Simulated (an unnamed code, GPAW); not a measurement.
**The g tensor of Rb2CuCl4, calculated**

What g values does Rb2CuCl4 have, along which axes, and how far do they hang on the level of theory?

Method: DFT, PBE+U, plane-wave PAW, PAW set soft_1, collinear spin, scalar-relativistic, in the unnamed code.

### Step 1. Starting point

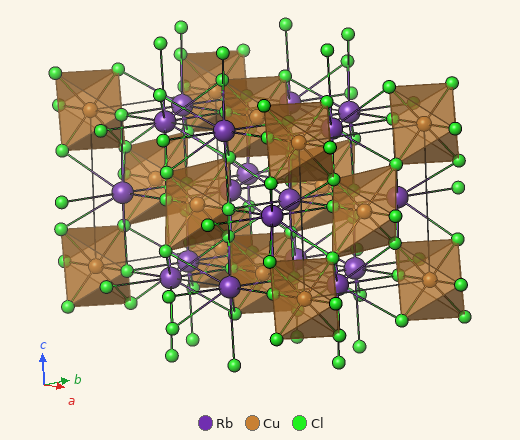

Start, viewed from a free direction; rubidium purple, copper orange, chlorine green. This picture shows the conventional cell, with its axes. Some periodic images of atoms are drawn too.

The structure is an entry of the Crystallography Open Database.

The 2 Cu moments of the cell that is run start parallel. In a paramagnet exchange averages the ions' tensors into one line, which the cell's tensor stands for; it tells nothing where the spins pair up instead.

### Step 2. Ground state and spin-orbit pass

One collinear run gives the spin density; a second pass then couples the two spin channels by spin-orbit coupling for several directions of the moment, which gives orbital moments and direction energies. U = 5 eV on Cu (orthogonalised atomic projectors) is meant to offset the tendency of semilocal functionals to spread the spin.

The input, input.yaml:

```yaml
crystal:
  lattice:
    - [7.767, -3.5985, 0.0]
    - [7.767, 3.5985, 0.0]
    - [0.0, 0.0, 7.187]
  atoms:
    - { symbol: Rb, position: [0.3584, 0.3584, 0.0] }
    - { symbol: Rb, position: [0.1416, 0.1416, 0.5] }
    - { symbol: Rb, position: [0.6416, 0.6416, 0.0] }
    - { symbol: Rb, position: [0.8584, 0.8584, 0.5] }
    - { symbol: Cu, position: [0.0, 0.0, 0.0], spin: 1.0 }
    - { symbol: Cu, position: [0.5, 0.5, 0.5], spin: 1.0 }
    - { symbol: Cl, position: [0.766, 0.234, 0.768] }
    - { symbol: Cl, position: [0.734, 0.266, 0.268] }
    - { symbol: Cl, position: [0.234, 0.766, 0.232] }
    - { symbol: Cl, position: [0.266, 0.734, 0.732] }
    - { symbol: Cl, position: [0.1496, 0.1496, 0.0] }
    - { symbol: Cl, position: [0.3504, 0.3504, 0.5] }
    - { symbol: Cl, position: [0.8504, 0.8504, 0.0] }
    - { symbol: Cl, position: [0.6496, 0.6496, 0.5] }
magnetization:
  spin_polarized: true
kpoints:
  mp_grid: { grid: [3, 3, 2] }
scf:
  lower_state_search: "off"
  occupations: { method: fermi_dirac, width: 0.01 }
hamiltonian:
  xc: pbe
  hubbard:
    sites: [{ species: Cu, l: d, u_eff: 5 }]
    projectors: ortho-atomic
  pseudopotentials: { kind: paw, paw: { folder: soft_1 } }
output:
  forces: true
  eigenstates:
    nscf_kmesh: { grid: [3, 3, 2] }
    top_band: c146
    magnetocrystalline_anisotropy:
      directions: [[1, 0, 0], [0, 1, 0], [0, 0, 1], [1, 1, 0], [1, 0, 1], [0, 1, 1]]
# [... lines on directions and stored grids left out ...]
```

Launch:

```
$ dft run input.yaml --threads 4 --pin off --max-ram 9216MiB --backend cpu --events-out ev --progress --plain --runs-dir out
```

Numbers of over 12 decimals in the logs are rounded to 6 here.

Log:

```text
Engine: dft, aarch64-unknown-linux-gnu
Pseudopotentials: kind: paw
Pseudopotential: Rb, paw, valence charge 9, recommended cutoff 420 eV (normal), soft_1/Rb.paw
Pseudopotential: Cu, paw, valence charge 19, recommended cutoff 420 eV (normal), soft_1/Cu.paw
Pseudopotential: Cl, paw, valence charge 7, recommended cutoff 420 eV (normal), soft_1/Cl.paw
Functional definition: PBE
  parameter kappa = 0.804
  parameter beta = 0.066725
  exchange = pbe_x(kappa = kappa, mu = beta*pi^2/3)
  correlation = pbe_c(beta = beta)
Crystal: 14 atoms, lattice volume = 401.747 Å³
Basis set: ecut = 420 eV, 7825 PW (Γ), exchange–correlation on 120×120×100 points (8 copies of the dense FFT grid, shifted against one another)
Bands: 80, of which v1, the nominal top of the filled ones, is band 65 counted from 1 (64 counted from 0)
Symmetry: 8 space group operations
Space group: Cmce (ITA 64), of the structure as read, at distance tolerance 7.4e-5 Å
Magnetic group: BNS 64.469 (UNI 567), of the structure as read, at distance tolerance 7.4e-5 Å
k-points: 8 of 18
Non-local potential: Rb, projectors of the file, l = 0: 3, l = 1: 2, l = 2: 2
Non-local potential: Cu, projectors of the file, l = 0: 3, l = 1: 2, l = 2: 3, l = 3: 1
Non-local potential: Cl, projectors of the file, l = 0: 2, l = 1: 2, l = 2: 1
PAW form: soft (Blöchl's): semilocal exchange-correlation on the pseudo side does not see the compensation charge
PAW one-centre angular grid: Rb, 110 points (default); XC on 64 Gauss nodes
PAW one-centre angular grid: Cu, 590 points (default); XC on 64 Gauss nodes
PAW one-centre angular grid: Cl, 110 points (default); XC on 64 Gauss nodes
Initial density: superposition of atomic densities (chi_scale 0.1, normalization cell, long waves kept (reshape's long-wave potential 0.10 eV rms))
Starting moments: Σ|m| = 2 μB on 2 of 14 sites
Initial wavefunctions: pseudopotential atomic-orbital guess
Functional: x = pbe(κ = 0.804, μ = 0.219515), c = pbe(β = 0.066725)
SCF iter   1: F=—  HF=-34977.339237 eV  |F-HF|=—  |Δ(HF+E_count)|=         —  Δρ=4.89e-2 (↑2.00e-2 ↓4.89e-2)  dr2=1.39e1  dr2_m=2.77e0  M=1.527 μB ∫|m|=1.550 μB  β_m=0.30  ethr=3.10e-3  ⟨swp⟩=8.4  Hψ=5565  notcnv=0  defer=23
preconditioner: auto → Resta (q_TF=auto, 2.261 Å⁻¹)  ε∞=3.7  [insulator: Δε(μ)=0.034 eV  Ē_g=11.645 eV  σ=0.010 eV  W_gap=0.56  n_scr=74 (ndim 8)  ℏωp=19.1 eV  f_vac=0.056  D(μ)=5.26/eV (n_scr^D=24)  ε∞_Penn≈3.7]
spin=Collinear: Resta preconditioning applied to the charge; magnetization (m = ρ↑ − ρ↓) channel mixes plain (no charge-response kernel on spin).
SCF iter   2: F=—  HF=-34974.596664 eV  |F-HF|=—  |Δ(HF+E_count)|=    2.74e0  Δρ=1.96e-2 (↑1.96e-2 ↓1.65e-2)  dr2=4.94e0  dr2_m=6.38e-1  M=1.675 μB ∫|m|=1.713 μB  β_m=0.30  ethr=3.10e-3  ⟨swp⟩=3.8  Hψ=2597  notcnv=0  defer=142
SCF iter   3: F=—  HF=-34973.466563 eV  |F-HF|=—  |Δ(HF+E_count)|=    1.13e0  Δρ=1.30e-2 (↑8.78e-3 ↓1.30e-2)  dr2=1.58e0  dr2_m=2.93e-1  M=1.959 μB ∫|m|=2.002 μB  β_m=0.30  ethr=3.10e-3  ⟨swp⟩=3.2  Hψ=2111  notcnv=0  defer=133
SCF iter   4: F=—  HF=-34973.060243 eV  |F-HF|=—  |Δ(HF+E_count)|=   4.06e-1  Δρ=7.73e-3 (↑7.73e-3 ↓5.32e-3)  dr2=4.08e-1  dr2_m=7.94e-2  M=2.000 μB ∫|m|=2.058 μB  β_m=0.30  ethr=1.21e-3  ⟨swp⟩=4.2  Hψ=2337  notcnv=0  defer=130
SCF iter   5: F=—  HF=-34973.076153 eV  |F-HF|=—  |Δ(HF+E_count)|=   1.59e-2  Δρ=4.32e-3 (↑4.32e-3 ↓3.97e-3)  dr2=4.19e-2  dr2_m=5.39e-2  M=2.000 μB ∫|m|=2.070 μB  β_m=0.30  ethr=3.14e-4  ⟨swp⟩=4.6  Hψ=2492  notcnv=0  defer=127
SCF iter   6: F=—  HF=-34973.123856 eV  |F-HF|=—  |Δ(HF+E_count)|=   4.77e-2  Δρ=2.99e-3 (↑2.61e-3 ↓2.99e-3)  dr2=9.28e-3  dr2_m=2.67e-2  M=2.000 μB ∫|m|=2.083 μB  β_m=1.00  ethr=3.22e-5  ⟨swp⟩=3.8  Hψ=2232  notcnv=0  defer=127
SCF iter   7: F=—  HF=-34973.157432 eV  |F-HF|=—  |Δ(HF+E_count)|=   3.36e-2  Δρ=7.63e-4 (↑7.63e-4 ↓5.50e-4)  dr2=3.08e-3  dr2_m=3.70e-4  M=2.000 μB ∫|m|=2.124 μB  β_m=1.00  ethr=7.14e-6  ⟨swp⟩=4.2  Hψ=2503  notcnv=0  defer=127
SCF iter   8: F=—  HF=-34973.175808 eV  |F-HF|=—  |Δ(HF+E_count)|=   1.84e-2  Δρ=9.32e-4 (↑3.38e-4 ↓9.32e-4)  dr2=1.98e-3  dr2_m=1.17e-3  M=2.000 μB ∫|m|=2.132 μB  β_m=1.00  ethr=2.37e-6  ⟨swp⟩=2.0  Hψ=1788  notcnv=0  defer=127
SCF iter   9: F=—  HF=-34973.188092 eV  |F-HF|=—  |Δ(HF+E_count)|=   1.23e-2  Δρ=3.28e-4 (↑1.47e-4 ↓3.28e-4)  dr2=4.06e-4  dr2_m=1.03e-4  M=2.000 μB ∫|m|=2.131 μB  β_m=1.00  ethr=1.53e-6  ⟨swp⟩=2.6  Hψ=2307  notcnv=0  defer=127
SCF iter  10: F=—  HF=-34973.196695 eV  |F-HF|=—  |Δ(HF+E_count)|=   8.60e-3  Δρ=1.03e-3 (↑1.78e-4 ↓1.03e-3)  dr2=4.53e-3  dr2_m=6.77e-4  M=2.000 μB ∫|m|=2.131 μB  β_m=1.00  ethr=3.12e-7  ⟨swp⟩=2.0  Hψ=2506  notcnv=0  defer=131
[...]
SCF iter  15: F=—  HF=-34973.210465 eV  |F-HF|=—  |Δ(HF+E_count)|=   1.14e-3  Δρ=2.87e-4 (↑7.42e-5 ↓2.87e-4)  dr2=4.10e-4  dr2_m=4.19e-5  M=2.000 μB ∫|m|=2.127 μB  β_m=0.30  ethr=2.34e-8  ⟨swp⟩=2.9  Hψ=2464  notcnv=0  defer=131
Mixer restart at iter 15: flushing history
spin-set hold released at iteration 15 (site moments' squared step at or under half its running peak, from the soft ceiling on): the magnetisation degrees of freedom join the quasi-Newton model from the next iteration; the mixer history was flushed
SCF iter  16: F=—  HF=-34973.211408 eV  |F-HF|=—  |Δ(HF+E_count)|=   9.43e-4  Δρ=2.78e-4 (↑5.19e-5 ↓2.78e-4)  dr2=2.51e-4  dr2_m=8.02e-5  M=2.000 μB ∫|m|=2.128 μB  β_m=0.53  ethr=2.34e-8  ⟨swp⟩=3.0  Hψ=2527  notcnv=0  defer=131
SCF iter  17: F=—  HF=-34973.213245 eV  |F-HF|=—  |Δ(HF+E_count)|=   1.84e-3  Δρ=6.36e-4 (↑6.39e-5 ↓6.36e-4)  dr2=1.46e-3  dr2_m=3.11e-4  M=2.000 μB ∫|m|=2.129 μB  β_m=0.46  ethr=2.34e-8  ⟨swp⟩=3.0  Hψ=2700  notcnv=0  defer=131
SCF iter  18: F=—  HF=-34973.213129 eV  |F-HF|=—  |Δ(HF+E_count)|=   1.16e-4  Δρ=2.16e-4 (↑2.16e-4 ↓1.80e-4)  dr2=3.04e-4  dr2_m=2.07e-6  M=2.000 μB ∫|m|=2.128 μB  β_m=0.54  ethr=2.34e-8  ⟨swp⟩=4.0  Hψ=3496  notcnv=0  defer=132
SCF iter  19: F=—  HF=-34973.213167 eV  |F-HF|=—  |Δ(HF+E_count)|=   3.84e-5  Δρ=7.68e-5 (↑7.68e-5 ↓5.64e-5)  dr2=3.09e-5  dr2_m=6.86e-7  M=2.000 μB ∫|m|=2.128 μB  β_m=0.77  ethr=2.34e-8  ⟨swp⟩=3.0  Hψ=2582  notcnv=0  defer=132
SCF iter  20: F=—  HF=-34973.213176 eV  |F-HF|=—  |Δ(HF+E_count)|=   8.28e-6  Δρ=1.49e-5 (↑1.49e-5 ↓9.31e-6)  dr2=1.08e-6  dr2_m=5.61e-8  M=2.000 μB ∫|m|=2.128 μB  β_m=0.88  ethr=2.34e-8  ⟨swp⟩=2.0  Hψ=2157  notcnv=0  defer=132
iter 21 did not close the SCF: its close was put off for a magnetic moment that had not settled (scf_convergence_deferred on its scf_iter line)
SCF iter  21: F=-34973.213176 eV  HF=-34973.213176 eV  |F-HF|=1.99e-8  |Δ(HF+E_count)|=   1.69e-7  Δρ=3.31e-6 (↑6.64e-7 ↓3.31e-6)  dr2=4.88e-8  dr2_m=1.10e-8  M=2.000 μB ∫|m|=2.128 μB  β_m=0.94  ethr=7.69e-11  ⟨swp⟩=22.6  Hψ=12728  notcnv=0
SCF iter  22: F=-34973.213176 eV  HF=-34973.213176 eV  |F-HF|=3.49e-10  |Δ(HF+E_count)|=   3.43e-9  Δρ=8.81e-7 (↑3.18e-7 ↓8.81e-7)  dr2=3.84e-9  dr2_m=5.74e-10  M=2.000 μB ∫|m|=2.128 μB  ethr=3.75e-11  ⟨swp⟩=6.4  Hψ=7648  notcnv=0
SCF 1 converged in 22 iterations: F = -34973.213176 eV  dr2 = 3.84e-9
  greatest PAW one-centre occupation: 1.000 electrons in one spin orbital (limit 2), on the Cu atom at site 4 (counted from 0), in its partial waves of l = 0
NSCF: frozen V_eff on 8 k-points
Magnetocrystalline anisotropy: 0 of 8 k-points coupled
Magnetocrystalline anisotropy: 8 of 8 k-points coupled
SCF converged after 22 iterations
Magnetization: 2.0000 μB (66.0000 up, 64.0000 down)
Absolute magnetization: 2.1173 μB (∫|ρ↑−ρ↓|, with the PAW one-centre terms)
Spin contamination: 0.0023 ħ² per cell (⟨S²⟩ above its minimum at these occupations)
Per-site moments (μB) at R_I (Å): [(0.00201528, 1.337943), (0.00201528, 1.33794342), (0.00201528, 1.337943), (0.00201528, 1.337943), (0.489716, 0.958603), (0.489716, 0.95860314), (0.105903, 0.977578), (0.105903, 0.977578), (0.105903, 0.977578), (0.105903, 0.977578), (0.091582, 0.95860314), (0.091582, 0.95860314), (0.091582, 0.958603), (0.091582, 0.95860314)]
Free energy (F): -34973.213176 eV
Harris-Foulkes:  -34973.213176 eV  (|F-HF|=3.49e-10)
Internal energy: -34973.213176 eV  (E = F + TS)
E sigma→0 (E₀):  -34973.213176 eV
Fermi energy:    3.208046 eV
[...]
--- Forces (eV/Å), atoms counted from 1 ---
  atom   1  Rb     0.11693133     0.00000000    -0.00000000
  atom   2  Rb    -0.11693133    -0.00000000     0.00000000
  atom   3  Rb    -0.11693133    -0.00000000     0.00000000
  atom   4  Rb     0.11693133     0.00000000    -0.00000000
  atom   5  Cu     0.00000000     0.00000000     0.00000000
  atom   6  Cu     0.00000000     0.00000000     0.00000000
  atom   7  Cl    -0.00000000    -0.23417365     0.21855819
  atom   8  Cl    -0.00000000     0.23417365     0.21855819
  atom   9  Cl     0.00000000     0.23417365    -0.21855819
  atom  10  Cl     0.00000000    -0.23417365    -0.21855819
  atom  11  Cl     0.16456404     0.00000000    -0.00000000
  atom  12  Cl    -0.16456404    -0.00000000     0.00000000
  atom  13  Cl    -0.16456404    -0.00000000     0.00000000
  atom  14  Cl     0.16456404     0.00000000    -0.00000000
  max |Σ_I F_I| component: 2.78e-17 eV/Å
--- Band table (eV; the first three rows and the last of 16) ---
[...]
Occupation matrices written to <dir>
```

Run time: 86 s. Hardware: 4 threads of Arm Neoverse V2, shared host; peak memory 2.1 GiB.

The cell carries 2.00 μB, S = 1/2 on each ion. Cu (atom 6) has 6 Cl at 2.32 to 2.72 Å round it and 0.49 μB in its sphere.

Energies and orbital moments by direction:

```csv
direction,energy (meV),orbital moment (μB),on atom 5 (μB)
[1 0 0],0.0000,0.0550,0.0246
[0 1 0],0.3275,0.1051,0.0534
[0 0 1],0.3376,0.1059,0.0541
[1 1 0],0.1638,0.0801,0.0390
[1 0 1],0.1688,0.0804,0.0393
[0 1 1],0.3326,0.1055,0.0799
```

With g(n) = 2.0023 + L(n)/S, L and S summed over the cell's ions (S = 1), fitted to a symmetric tensor and averaged over the point group, the principal values are:

```csv
g,axis x,axis y,axis z
2.0573,1.00,0.00,0.00
2.1075,0.00,1.00,0.00
2.1082,0.00,0.00,1.00
```

One ion alone (atom 5, its own sphere) gives 2.051, 2.058, 2.162. The cell's tensor averages over ions whose axes differ and adds the ligands' share.

For S = 1/2 there is no zero-field splitting, so the direction energies aren't used.

(Continued in part 2 of 2.)

[Logs are printed without paths, hosts, clocks, repeated set-up lines and the standing remarks that a program may print on its own settings, such as how far it seeks lower states.]

[Hosts, paths, dates, database ids (printed as entryN), source tags and the programs' standing remarks are cut or masked in the printed files.]
